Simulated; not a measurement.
# Reflectivity of copper

Copper (Cu), space group Fm3̄m (No. 225), with a = 3.615 Å. The run used PBEsol, from independent transitions between the bands, on a mesh of 22 × 22 × 22 k-points with the bands interpolated in between. The carriers enter as a Drude term with a damping of 0.05 eV, which is set by hand.

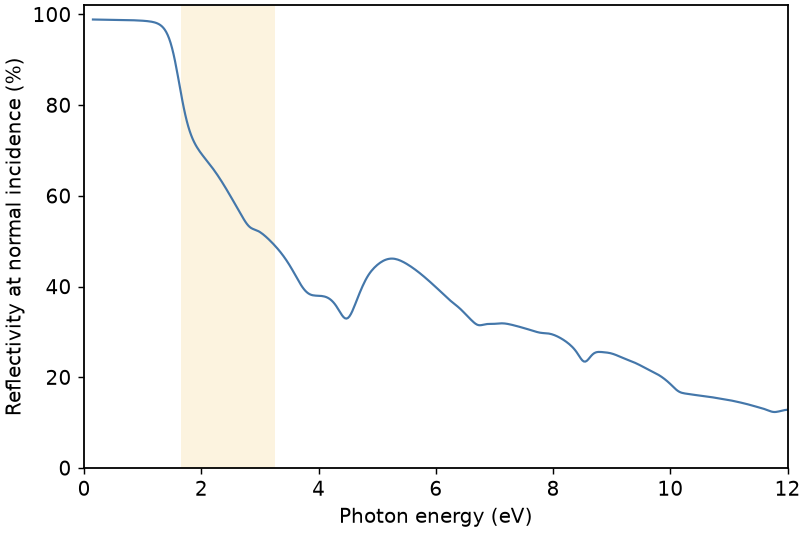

At 0.5 eV the metal reflects 99 % of the light. Within the visible range (shaded) the value runs between 49 and 83 %. Reflectivity falls under one half at 3.2 eV. The carriers alone would have a plasma energy of 8.9 eV; transitions between bands shape the curve as well. The steepest fall, near 1.6 eV, comes with transitions from the filled d bands. PBEsol puts these too close to the Fermi level, so a measured curve falls at a higher energy.

Local fields are left out.

Unless a measurement is named, the values are calculated.

The run (SCF, optical response and bands, PBEsol, Cu, 1 atom, k-mesh 14×14×14, cutoff 420 eV, dense mesh 22×22×22) took 2.5 min on 2 threads of Intel Xeon at 2.80GHz (Skylake/Cascade Lake), shared host.
